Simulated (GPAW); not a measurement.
# The band structure of CsH with and without spin–orbit coupling

CsH (space group Pm3̄m, No. 221), a = 3.818 Å. Bands by LDA in GPAW; spin–orbit coupling was added to the finished states, not iterated to self-consistency. Each panel has its zero at its own valence-band top.

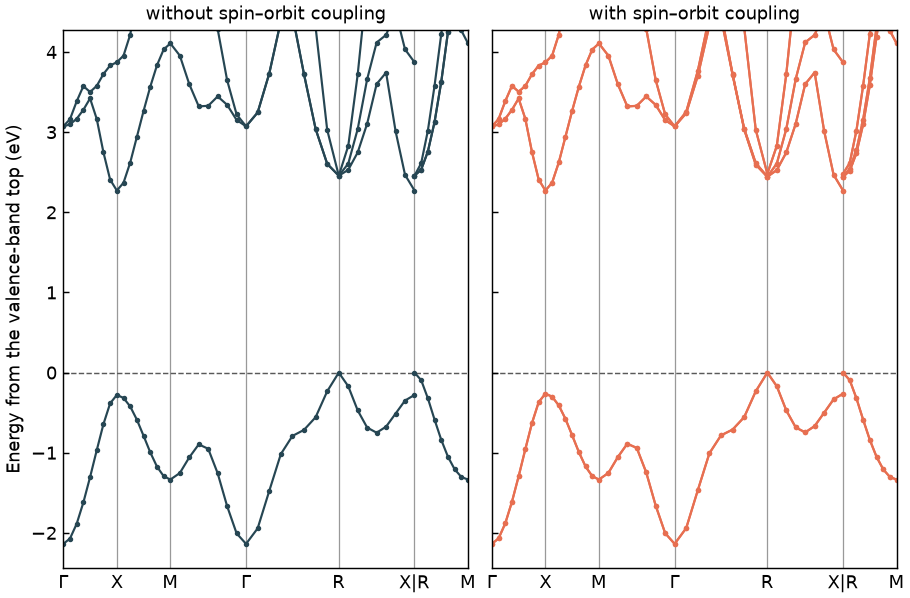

The gap on this path stays at 2.27 eV to within 0.01 eV. The structure is taken as given: this run doesn't tell whether it is the form that the compound takes at room conditions.

Values given without a source come from calculations.

Measured cost of this study's runs, whether or not they are used above (GPAW, LDA, CsH, 2 atoms, cutoff 600 eV), all on 4 MPI ranks of Arm Neoverse V2, shared host:

| run | k-mesh | wall time |
| --- | --- | --- |
| SCF | 6×6×6 | 3.8 s |
| bands | – | 5.7 s |

Each time is that of one step. Some steps read the files of earlier runs, which need not all be listed here.
